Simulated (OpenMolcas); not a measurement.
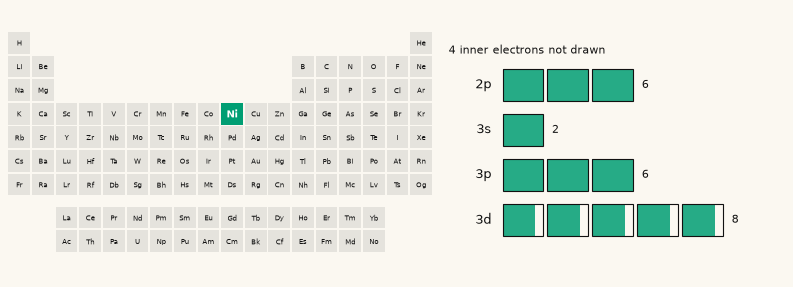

*Left, the place of nickel in the periodic table; right, the outer shells of the leading configuration of the lowest level: a box for each of the 2l + 1 orbitals, shaded by the share of the shell that is filled, with the electron count at the right.*

# Multiconfigurational calculation, with input and output: Ni²⁺

Ni²⁺, among 6 point charges of −2.2 e at 1.75 Å, octahedron (Oh), whose field is part of the energies. Computed at this level: state-averaged CASSCF, active space 8 electrons in the shell 3d, basis ANO-RCC-VDZP, DKH2 scalar Hamiltonian, spin-orbit coupling by RASSI with atomic mean-field integrals (OpenMolcas).

Input:
```
&GATEWAY
Coord
1

Ni 0.0 0.0 0.0
Basis=ANO-RCC-VDZP
Group=XYZ
NoMove
AngMom=0.0 0.0 0.0
AMFI
XField
3 Angstrom 0
1.750000 0.000000 0.000000 -2.200000
0.000000 1.750000 0.000000 -2.200000
0.000000 0.000000 1.750000 -2.200000
&SEWARD
&RASSCF
FileOrb=start.orb
Symmetry=1
Spin=3
nActEl=8 0 0
Inactive=3 6
Ras2=5 0
CIRoot=10 10 1
SDav=10
CIMx=300
Iter=120 100
PrWF=0.3
OrbListing=Nothing
MaxOrb=0
>>> COPY $Project.JobIph JOB001
&RASSCF
FileOrb=start.orb
Symmetry=1
Spin=1
nActEl=8 0 0
Inactive=3 6
Ras2=5 0
CIRoot=15 15 1
SDav=15
CIMx=300
Iter=120 100
PrWF=0.3
OrbListing=Nothing
MaxOrb=0
>>> COPY $Project.JobIph JOB002
&RASSI
NrOfJobIphs=2 10 15
1 2 3 4 5 6 7 8 9 10
1 2 3 4 5 6 7 8 9 10 11 12 13 14 15
IphNames
JOB001
JOB002
EJob
SpinOrbit
DIPRint=1.0
SOCoupling=1000.0
Subsets=2
Property=9
'ANGMOM' 1 'ANGMOM' 2 'ANGMOM' 3 'MLTPL  1' 1 'MLTPL  1' 2 'MLTPL  1' 3
'AMFI' 1 'AMFI' 2 'AMFI' 3
SOProperty=3
'ANGMOM' 1 'ANGMOM' 2 'ANGMOM' 3
```

The file start.orb holds starting orbitals from an earlier step. A driver script formed the levels outside the program, from RASSI's spin-orbit matrix and the active-space energies, averaged over the components of each term or state.

Hardware: 1 CPU thread, shared host.

Launched with:
```bash
OMP_NUM_THREADS=1 MOLCAS_MEM=1689 MOLCAS_PROJECT=a pymolcas a.inp > a.log  # once for each step of the input, in one work folder
```

Output (extracts):
```
--- SEWARD ---
Basis set label: NI.ANO-RCC...5S4P2D1F.

      Electronic valence basis set:
      ------------------
      Associated Effective Charge  28.000000 au
      Associated Actual Charge     28.000000 au
      Nuclear Model: Point charge

      Shell  nPrim  nBasis  Cartesian Spherical Contaminant
         s      21       5        X
         p      15       4        X
         d      10       2                 X
         f       6       1                 X
                  Relativistic Douglas-Kroll-Hess integrals:
                    - DKH order of Hamiltonian: 2
                    - DKH order of Properties : 0
                  Atomic mean-field integrals
--- RASSCF ---
Wave function specifications:
      -----------------------------

      Number of closed shell electrons          18
      Number of electrons in active shells       8
      Max number of holes in RAS1 space          0
      Max nr of electrons in RAS3 space          0
      Number of inactive orbitals                9
      Number of active orbitals                  5
      Number of secondary orbitals              20
      Spin quantum number                      1.0
      State symmetry                             1
Orbital specifications:
      -----------------------

      Symmetry species                           1   2
                                                ag  au
      Frozen orbitals                            0   0
      Inactive orbitals                          3   6
      Active orbitals                            5   0
      RAS1 orbitals                              0   0
      RAS2 orbitals                              5   0
      RAS3 orbitals                              0   0
      Secondary orbitals                         7  13
      Deleted orbitals                           0   0
      Number of basis functions                 15  19
      Number of CSFs                            10
      Number of root(s) required                10
      Iter CI   SX   CI       RASSCF       Energy    max ROT     max BLB   max BLB  Level Ln srch  Step   QN
          iter iter root      energy       change     param      element    value   shift minimum  type update
 Nr of preliminary CI iterations:   1
      Total energies have been shifted. Add                -1000.00 au
        1   1    6    0  -526.09595935    0.00E+00  -7.37E-02    8  15 1  3.62E-01*  0.83   0.00    SX    NO
        2   1    6    0  -526.15475090   -5.88E-02*  2.70E-02    5  11 2  1.82E-01*  1.05   0.00    SX    NO
        3   1    5    0  -526.16793142   -1.32E-02* -1.49E-02    8  15 1  7.29E-02*  0.95   0.00    SX    NO
        4   1    5    0  -526.17034784   -2.42E-03*  6.19E-03    6  12 2  3.18E-02*  0.99   0.00    SX    NO
        5   1    5    0  -526.17090158   -5.54E-04* -2.34E-03    6  13 1  1.62E-02*  0.97   0.74    QN   YES
        6   1    5    0  -526.17103961   -1.38E-04*  1.23E-03    6  13 1  4.51E-03*  0.97   1.21    QN   YES
        7   1    4    0  -526.17105646   -1.69E-05* -4.46E-04    4  11 1 -1.18E-03*  0.97   1.36    QN   YES
        8   1    4    0  -526.17105860   -2.14E-06* -4.20E-05    5  12 1 -2.00E-04*  0.97   1.07    QN   YES
        9   1    3    0  -526.17105863   -2.80E-08*  4.92E-06    6  13 1 -2.53E-05   0.97   1.11    QN   YES
       10   1    3    0  -526.17105863   -6.61E-10  -8.86E-07    6  12 2 -7.27E-06   0.97   1.15    QN   YES
      Convergence after 10 iterations
       11   1    3    0  -526.17105863   -3.30E-11  -8.86E-07    6  12 2 -1.44E-06   0.97   1.15    QN   YES
      Natural orbitals and occupation numbers for root  1
      sym 1:   2.000000   2.000000   1.000000   2.000000   1.000000
      Natural orbitals and occupation numbers for root  2
      sym 1:   1.998409   2.000000   1.001591   1.001591   1.998409
      Natural orbitals and occupation numbers for root  3
      sym 1:   2.000000   1.232811   1.767189   1.767189   1.232811
::    RASSCF root number  1 Total energy:  -1526.24427868
::    RASSCF root number  2 Total energy:  -1526.20553735
::    RASSCF root number  3 Total energy:  -1526.20553735
::    RASSCF root number  4 Total energy:  -1526.20553735
::    RASSCF root number  5 Total energy:  -1526.17688566
::    RASSCF root number  6 Total energy:  -1526.17688566
::    RASSCF root number  7 Total energy:  -1526.17688566
::    RASSCF root number  8 Total energy:  -1526.10634618
::    RASSCF root number  9 Total energy:  -1526.10634618
::    RASSCF root number 10 Total energy:  -1526.10634618
--- RASSCF ---
Wave function specifications:
      -----------------------------

      Number of closed shell electrons          18
      Number of electrons in active shells       8
      Max number of holes in RAS1 space          0
      Max nr of electrons in RAS3 space          0
      Number of inactive orbitals                9
      Number of active orbitals                  5
      Number of secondary orbitals              20
      Spin quantum number                      0.0
      State symmetry                             1
Orbital specifications:
      -----------------------

      Symmetry species                           1   2
                                                ag  au
      Frozen orbitals                            0   0
      Inactive orbitals                          3   6
      Active orbitals                            5   0
      RAS1 orbitals                              0   0
      RAS2 orbitals                              5   0
      RAS3 orbitals                              0   0
      Secondary orbitals                         7  13
      Deleted orbitals                           0   0
      Number of basis functions                 15  19
      Number of CSFs                            15
      Number of root(s) required                15
      Iter CI   SX   CI       RASSCF       Energy    max ROT     max BLB   max BLB  Level Ln srch  Step   QN
          iter iter root      energy       change     param      element    value   shift minimum  type update
 Nr of preliminary CI iterations:   1
      Total energies have been shifted. Add                -1000.00 au
        1   1    3    0  -526.08674891    0.00E+00   2.57E-03    8  15 1 -1.26E-02*  0.97   0.00    SX    NO
        2   1    5    0  -526.08686111   -1.12E-04*  6.08E-04    4  12 2 -8.01E-03*  0.96   0.00    SX    NO
        3   1    5    0  -526.08687847   -1.74E-05* -4.67E-04    8  15 1 -2.28E-03*  0.97   0.00    SX    NO
        4   1    5    0  -526.08688155   -3.08E-06* -1.58E-04    4  12 2 -1.34E-03*  0.97   0.00    SX    NO
        5   1    5    0  -526.08688214   -5.92E-07* -6.38E-05    8  15 1 -4.55E-04*  0.97   0.71    QN   YES
        6   1    5    0  -526.08688229   -1.48E-07*  1.42E-05    8  15 1 -6.49E-05   0.97   1.05    QN   YES
        7   1    5    0  -526.08688229   -3.51E-09  -1.03E-05    8  15 1 -1.83E-05   0.97   1.43    QN   YES
      Convergence after  7 iterations
        8   1    5    0  -526.08688229   -9.37E-10  -1.03E-05    6  10 1 -1.50E-05   0.97   1.43    QN   YES
      Natural orbitals and occupation numbers for root  1
      sym 1:   2.000000   1.942025   1.942171   1.057902   1.057902
      Natural orbitals and occupation numbers for root  2
      sym 1:   1.922797   1.980772   1.980626   1.057902   1.057903
      Natural orbitals and occupation numbers for root  3
      sym 1:   1.741390   1.259166   1.740730   1.999999   1.258715
::    RASSCF root number  1 Total energy:  -1526.15495207
::    RASSCF root number  2 Total energy:  -1526.15495203
::    RASSCF root number  3 Total energy:  -1526.12326238
::    RASSCF root number  4 Total energy:  -1526.12326238
::    RASSCF root number  5 Total energy:  -1526.12326237
::    RASSCF root number  6 Total energy:  -1526.10275139
::    RASSCF root number  7 Total energy:  -1526.09186408
::    RASSCF root number  8 Total energy:  -1526.09186408
::    RASSCF root number  9 Total energy:  -1526.09186405
::    RASSCF root number 10 Total energy:  -1526.06805719
::    RASSCF root number 11 Total energy:  -1526.06805718
::    RASSCF root number 12 Total energy:  -1526.06516182
::    RASSCF root number 13 Total energy:  -1526.06516181
::    RASSCF root number 14 Total energy:  -1526.06516181
::    RASSCF root number 15 Total energy:  -1525.91359973
--- RASSI ---
SPIN-FREE ENERGIES:
  (Shifted by EMIN (a.u.) =      -1526.2442786797)

 SF State       Relative EMIN(au)   Rel lowest level(eV)    D:o, cm**(-1)      L_eff

     1             0.0000000000        0.0000000000              0.0000         3.0
     2             0.0387413273        1.0542052206           8502.7385         3.0
     3             0.0387413273        1.0542052206           8502.7385         3.0
     4             0.0387413273        1.0542052206           8502.7385         3.0
     5             0.0673930173        1.8338574251          14791.0576         2.9
     6             0.0673930173        1.8338574251          14791.0576         2.9
     7             0.0673930173        1.8338574251          14791.0576         2.9
    11             0.0893266054        2.4307007615          19604.9238         2.5
    12             0.0893266460        2.4307018667          19604.9327         2.5
    13             0.1210163039        3.2930213881          26560.0087         2.3
    14             0.1210163039        3.2930213881          26560.0087         2.3
    15             0.1210163127        3.2930216272          26560.0106         2.3
    10             0.1379325006        3.7533345503          30272.6847         1.2
     8             0.1379325006        3.7533345503          30272.6847         1.2
     9             0.1379325006        3.7533345503          30272.6847         1.2
    16             0.1415272853        3.8511536245          31061.6488         3.9
    17             0.1524146024        4.1474126162          33451.1387         4.0
    18             0.1524146024        4.1474126162          33451.1387         4.0
    19             0.1524146261        4.1474132601          33451.1439         4.0
    20             0.1762214882        4.7952309798          38676.1462         3.7
    21             0.1762215020        4.7952313564          38676.1492         3.7
    22             0.1791168553        4.8740179327          39311.6058         3.8
    23             0.1791168709        4.8740183570          39311.6092         3.8
    24             0.1791168709        4.8740183570          39311.6092         3.8
    25             0.3306789499        8.9982326301          72575.6406         0.4
     Dipole printing threshold changed to   1.00000000E+00
Eigenvalues of complex Hamiltonian:
   -----------------------------------
  (Shifted by EMIN (a.u.) =      -1526.2442786797)

 SO State       Relative EMIN(au)   Rel lowest level(eV)    D:o, cm**(-1)     J-value

     1            -0.0005650521        0.0000000001              0.0000         2.6
     2            -0.0005650521        0.0000000000              0.0000         2.9
     3            -0.0005650521        0.0000000001              0.0000         2.6
     4             0.0369825474        1.0217222327           8240.7456         3.1
     5             0.0369825476        1.0217222376           8240.7456         2.6
     6             0.0376451047        1.0397513361           8386.1601         3.0
     7             0.0376451047        1.0397513363           8386.1601         2.4
     8             0.0376451047        1.0397513361           8386.1601         3.0
     9             0.0395492541        1.0915658790           8804.0726         2.5
    10             0.0395492540        1.0915658786           8804.0726         2.4
    11             0.0395492540        1.0915658786           8804.0726         2.4
    12             0.0402290309        1.1100635494           8953.2663         2.4
    13             0.0629761708        1.7290447596          13945.6865         3.1
    14             0.0655159756        1.7981563684          14503.1092         3.0
    15             0.0655159756        1.7981563684          14503.1092         3.0
    16             0.0655159756        1.7981563688          14503.1092         2.3
    17             0.0693661817        1.9029258144          15348.1318         1.8
    18             0.0693661831        1.9029258508          15348.1321         2.2
    19             0.0697164241        1.9124563947          15425.0011         2.2
    20             0.0697164241        1.9124563947          15425.0011         2.2
    21             0.0697164241        1.9124563950          15425.0011         2.0
    22             0.0901025737        2.4671917857          19899.2437         1.8
    23             0.0901026126        2.4671928447          19899.2523         2.2
    24             0.1198769229        3.2773931023          26433.9581         1.9
    25             0.1198769229        3.2773931023          26433.9581         1.9
    26             0.1198769311        3.2773933264          26433.9599         1.4
    27             0.1367665778        3.7369840258          30140.8089         1.1
    28             0.1367665781        3.7369840338          30140.8089         2.0
    29             0.1378652487        3.7668803832          30381.9392         1.8
    30             0.1378652487        3.7668803832          30381.9392         1.8
    31             0.1378652491        3.7668803948          30381.9393         1.1
    32             0.1393022516        3.8059832254          30697.3249         0.9
    33             0.1393022517        3.8059832266          30697.3249         1.1
    34             0.1393022516        3.8059832254          30697.3249         0.9
    35             0.1401346391        3.8286336416          30880.0129         1.2
    36             0.1419618256        3.8783539194          31281.0339         2.8
    37             0.1525304121        4.1659398091          33600.5706         3.8
    38             0.1525304121        4.1659398091          33600.5706         3.8
    39             0.1525304357        4.1659404512          33600.5757         1.6
    40             0.1763970582        4.8153843344          38838.6939         3.1
    41             0.1763970719        4.8153847078          38838.6969         2.7
Weights of the five most important spin-orbit-free states for each spin-orbit state.

 SO State  Total energy (au)           Spin-free states, spin, and weights
 -------------------------------------------------------------------------------------------------------
    1        -0.000565       1 1.0  0.9873    2 1.0  0.0060    4 1.0  0.0060   14 0.0  0.0005   23 0.0  0.0000
    2        -0.000565       1 1.0  0.9873    3 1.0  0.0060    4 1.0  0.0058   15 0.0  0.0005    2 1.0  0.0003
    3        -0.000565       1 1.0  0.9873    3 1.0  0.0060    2 1.0  0.0058   13 0.0  0.0004    4 1.0  0.0003
    4         0.036983       2 1.0  0.6484    3 1.0  0.1632    4 1.0  0.1625    6 1.0  0.0108    5 1.0  0.0105
    5         0.036983       4 1.0  0.4869    3 1.0  0.4862    7 1.0  0.0140    5 1.0  0.0041   12 0.0  0.0038
    6         0.037645       2 1.0  0.4937    4 1.0  0.4901    7 1.0  0.0055    3 1.0  0.0043    6 1.0  0.0035
    7         0.037645       4 1.0  0.4940    3 1.0  0.4939    6 1.0  0.0057    5 1.0  0.0055   19 0.0  0.0003
    8         0.037645       2 1.0  0.4942    3 1.0  0.4900    7 1.0  0.0057    4 1.0  0.0040    5 1.0  0.0036
    9         0.039549       4 1.0  0.4887    3 1.0  0.4886    1 1.0  0.0120    6 1.0  0.0045    5 1.0  0.0043
   10         0.039549       2 1.0  0.4887    4 1.0  0.2857    3 1.0  0.2033    1 1.0  0.0120    7 1.0  0.0044
   11         0.039549       2 1.0  0.4887    3 1.0  0.2857    4 1.0  0.2032    1 1.0  0.0120    7 1.0  0.0044
   12         0.040229       3 1.0  0.3333    4 1.0  0.3333    2 1.0  0.3333   11 0.0  0.0000   20 0.0  0.0000
```

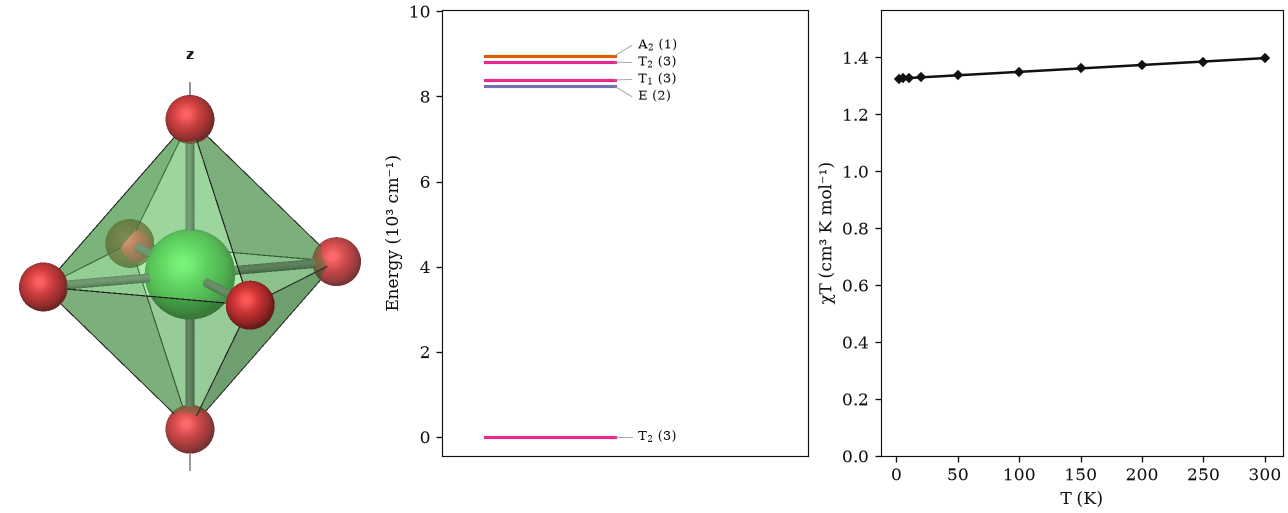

*Ni²⁺ (3d⁸) among 6 point charges of −2.2 e at 1.75 Å, arranged as: octahedron (Oh), with its levels and susceptibility. Labels give the representation in O, Td, D4 or D3 as the site allows (double group for half-integer spin) where it could be assigned and, in brackets, the degeneracy; spin-free states, where drawn, share the zero of the spin-orbit levels. Powder susceptibility by Van Vleck's formula.*

The ground level is T₂, 3-fold degenerate, 100 % from states of spin multiplicity 3. The next level lies at 8,240 cm⁻¹ (E). χT is 1.33 cm³ K mol⁻¹ at 2 K and 1.40 at 300 K, an effective moment of 3.34 μB.

Results in brief:

```
                                 quantity                value
                                  outcome            converged
      energy of the lowest spin-free term  −1526.24428 hartree
    energy of the lowest spin-orbit level  −1526.24484 hartree
largest spread among components of a term             0.0 cm⁻¹
                                wall time                4.7 s
```

Notes:

Without dynamic correlation the splittings between terms come out too large, often by 20 to 50 %. Caveats: point charges lack covalency, field too small at true ligand charges.
